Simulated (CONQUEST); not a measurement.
# W: single-point calculation

- system: W (2 atoms in the cell)
- method: Kohn-Sham DFT of a periodic cell, LDA-GTH, PseudoDojo NC LDA, no spin polarisation (CONQUEST 1.3)

The structure derives from an entry of the Crystallography Open Database. It belongs to a series of runs on one base structure; here: atoms of the box moved at random by about 0.05 A.

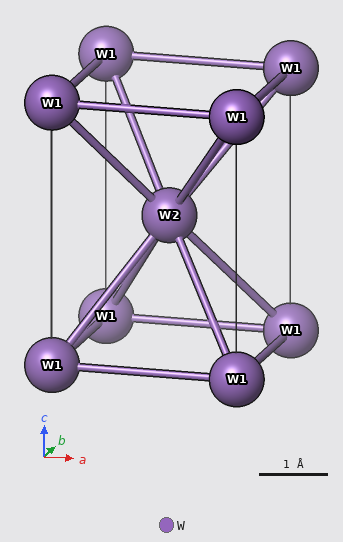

Figure 1. The input geometry (ball-and-stick view of the cell of the calculation, seen slightly off an axis; atoms are numbered from 1 in the order of the input).

Input:
```
IO.Title W
IO.Coordinates coords.dat
IO.FractionalAtomicCoords T
IO.Iprint 2
IO.Iprint_init 1
General.NumberOfSpecies 1
General.PseudopotentialType hamann
General.DistanceUnits A
General.FunctionalType 2
General.DifferentFunctional T
AtomMove.TypeOfRun static
AtomMove.FullStress T
Grid.GridCutoff 80
DM.SolutionMethod diagon
Diag.MPMesh T
Diag.GammaCentred T
Diag.MPMeshX 6
Diag.MPMeshY 6
Diag.MPMeshZ 4
Diag.kT 0.00099223
minE.SCTolerance 1e-6
SC.MaxIters 100
IO.AtomChargeOutput T
IO.DumpChargeDensity T
IO.DumpTotPot T
%block ChemicalSpeciesLabel
1 183.850 W
%endblock
```

Launched with:
```bash
Conquest
```

Log:
```
Simulation cell dimensions:     2.8709 A  x     2.8709 A  x     4.0600 A

      Atomic coordinates (A )
         Atom         X         Y         Z  Species
            1    5.4234    0.0677    7.6581        1
            2    2.6627    2.7374    3.8679        1

         Monkhorst-Pack mesh:   6 x   6 x   4 gamma-centred
        This calculation includes non-local pseudopotentials,
         with a maximum core radius of      7.87260436

    Job title: W
    Job to be run: static calculation

    Ground state search:
      Support functions represented with PAO basis
      1:1 PAO to SF mapping
      Non-spin-polarised electrons
      Solving for the K matrix using diagonalisation
      Using Fermi-Dirac smearing

    Integration grid size:     24 x   24 x   32

    Integration grid spacing:  0.120 A  x 0.120 A  x 0.127 A

    Number of species:  1
    --------------------------------------------------------
    |   #  mass (au)  Charge (e)  SF Rad (A )  NSF  Label  |
    --------------------------------------------------------
    |   1    183.850      14.000        4.314   19  W      |
    --------------------------------------------------------
          SCF tolerance:                 0.00000100
          SCF iterations:               100

    The functional used will be LDA GTH96

           radial cut-off to be used is taken to be max PAO cut-off radius for this species:    7.872604

           greatest ang. mom. for making density from PAOs:  2
    Minimum blocs/proc is      288. Maximum blocs/proc is      288
    set_atom_dens: In set_atomic_density, electrons :      28.000000000000
 matrix_size & matrix_size_padH =           38          38

    Screened ion int: energy:    -106.353433375809 Ha

    new_SC_potl: Starting.  Tolerance:  0.10000E-05

    PulayMixSC: Starting Pulay mixing, A_up =  0.500 A_dn =  0.500
    PulayMixSC: Spin non-polarised calculation.
          Harris-Foulkes Energy            :      -151.802227786046956 Ha
          GroundState Energy (E-(1/2)TS)   :      -151.802344739983226 Ha
          Free Energy (E-TS)               :      -151.802461693919497 Ha
          DFT Total Energy                 :      -151.776520902008031 Ha
          Total number of electrons        :        28.000000000000057
    PulayMixSC: Pulay iteration     1 residual:              0.31089E-02
          Harris-Foulkes Energy            :      -151.786708335180947 Ha
          GroundState Energy (E-(1/2)TS)   :      -151.786830321044164 Ha
          Free Energy (E-TS)               :      -151.786952306907381 Ha
          DFT Total Energy                 :      -151.785420216826878 Ha
          Total number of electrons        :        28.000023511095105
    PulayMixSC: Pulay iteration     2 residual:              0.10226E-02
          Harris-Foulkes Energy            :      -151.785806947732226 Ha
          GroundState Energy (E-(1/2)TS)   :      -151.785936844269941 Ha
          Free Energy (E-TS)               :      -151.786066740807627 Ha
          DFT Total Energy                 :      -151.785765022984918 Ha
          Total number of electrons        :        28.000037627140536
    PulayMixSC: Pulay iteration     3 residual:              0.28135E-03
          Harris-Foulkes Energy            :      -151.785781083510699 Ha
          GroundState Energy (E-(1/2)TS)   :      -151.785908289656675 Ha
          Free Energy (E-TS)               :      -151.786035495802651 Ha
          DFT Total Energy                 :      -151.785750433147655 Ha
          Total number of electrons        :        28.000044085986286
    PulayMixSC: Pulay iteration     4 residual:              0.57141E-04
          Harris-Foulkes Energy            :      -151.785776948409222 Ha
          GroundState Energy (E-(1/2)TS)   :      -151.785904294676044 Ha
          Free Energy (E-TS)               :      -151.786031640942895 Ha
          DFT Total Energy                 :      -151.785774908220901 Ha
          Total number of electrons        :        28.000044587998172
    PulayMixSC: Pulay iteration     5 residual:              0.16604E-04
          Harris-Foulkes Energy            :      -151.785776105940101 Ha
          GroundState Energy (E-(1/2)TS)   :      -151.785903603009160 Ha
          Free Energy (E-TS)               :      -151.786031100078219 Ha
          DFT Total Energy                 :      -151.785776086197160 Ha
          Total number of electrons        :        28.000045775980514
    PulayMixSC: Pulay iteration     6 residual:              0.29831E-05
          Harris-Foulkes Energy            :      -151.785776956223003 Ha
          GroundState Energy (E-(1/2)TS)   :      -151.785904412634665 Ha
          Free Energy (E-TS)               :      -151.786031869046298 Ha
          DFT Total Energy                 :      -151.785776955253851 Ha
          Total number of electrons        :        28.000045315104575
    PulayMixSC: Pulay iteration     7 residual:              0.42850E-06
    PulayMixSC: Reached SCF tolerance of  0.42850E-06 after      7 iterations
      | Number of electrons      =        28.000045
      |* band energy as 2Tr[K.H] =       -36.245654777293716 Ha
      |  screened ion-ion energy =      -106.353433375808521 Ha
      |  Ha correction           =         0.896271956433460 Ha
      |  XC correction           =       -10.082961590394124 Ha
      | GS Energy as E-(1/2)TS   =      -151.785904412634665 Ha
      | Free Energy as E-TS      =      -151.786031869046298 Ha
      |* Harris-Foulkes energy   =      -151.785776956223003 Ha
      |* DFT total energy        =      -151.785776955253851 Ha
      |  estimated accuracy      =        -0.000000000969152 Ha

    force: Forces on atoms (Ha/A )
    force:  Atom   X              Y              Z
    force:     1  -0.0030430603  -0.0012080198   0.0092459117
    force:     2   0.0017710153   0.0034922916  -0.0093356197

    force: Maximum force :        0.00933562(Ha/A ) on atom         2 in z direction
    force: Force Residual:        0.00996727 Ha/A
    force: Total stress:         13.23247691     0.25726576    -0.22963627 GPa
                             0.25726576    13.07596840    -0.21435317
                            -0.22963627    -0.21435317    15.40821288
    force: Average pressure:    -13.90555273 GPa

    force: Finished force
    get_E_and_F: Change in energy during last step of electronic optimisation: -0.85028E-06

    BIBLIOGRAPHY: Please consider citing the following references in the conquest.bib file

    CONQUEST:         Bowler2002pt, Miyazaki2004, Nakata2020
    Basis:            Bowler2019
    DM:               Bowler:2006xr
    Pseudopotentials: Hamann2013, Bowler2019

    Warnings written to file Conquest_warnings; please check
```

File coords.dat:
```
    2.8708535320     0.0000000000     0.0000000000
    0.0000000000     2.8708535320     0.0000000000
    0.0000000000     0.0000000000     4.0600000000
2
 -0.0003110000   0.0124760000  -0.0018520000 1 T T T
  0.4908080000   0.5045860000   0.5041340000 1 T T T
```

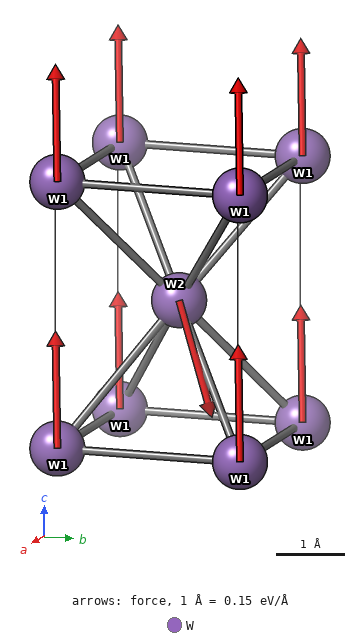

Figure 2. Forces on the atoms as red arrows (ball-and-stick view of the cell of the calculation, seen slightly off an axis; atoms are numbered from 1 in the order of the input). The largest act on W2 (0.28 eV/Å); W1 (0.27 eV/Å). The geometry is not a stationary point of this energy.

Summary:

```csv
quantity,value
outcome,converged
space group (tolerance 0.01 Å),C2/m (12)
electrons treated,28
free energy,−4130.3083 eV
Fermi energy,−7.435 eV
gap on the k-point mesh,none (metallic)
pressure,−13.91 GPa
largest force (length of the vector),0.275 eV/Å
hardware,"1 thread of Intel Xeon @ 2.90GHz (Ice Lake), 192 GiB of memory available, shared host"
wall time,42 s
peak memory,0.34 GiB
```

Notes:

Further notes kept with the run: read_and_write: Functional in input file differs to pseudopotential but proceeding: 2 -1012. Points of doubt noted for this run: output prints bohr positions as angstrom. Spin–orbit coupling is left out, which matters for W. The cell is under a tension of 13.9 GPa at this level, so it is not at its equilibrium volume.
